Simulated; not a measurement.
# The band structure of MoSe₂

Two layers of MoSe₂, a = 3.232 Å in the plane. The plot shows bands taken from a PBEsol calculation with spin–orbit coupling by the program (a plane-wave cutoff of 420 eV and 12 × 12 × 1 k-points). Dots are the computed points. Zero is the top of the valence band.

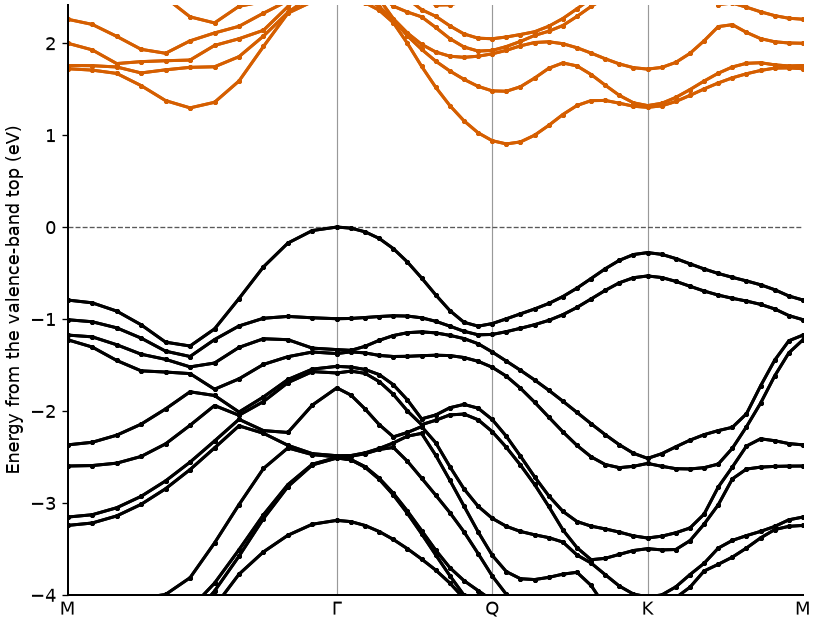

**Where on the path is the highest filled state?** At Γ.

**Where is the bottom of the conduction band?** Between Q and K (about 9 % of the way from Q).

**Is the gap on this path direct, and how large is it?** Indirect, 0.90 eV; the smallest vertical gap is 1.58 eV.

PBEsol as a rule gives too small a gap, so the measured one is probably larger.

Cost of the run (SCF and bands, PBEsol+D3(BJ), spin-orbit, MoSe2, 6 atoms, k-mesh 12×12×1, cutoff 420 eV): 54 s of wall time on 4 threads of Intel Xeon 6975P-C (Granite Rapids), shared host.
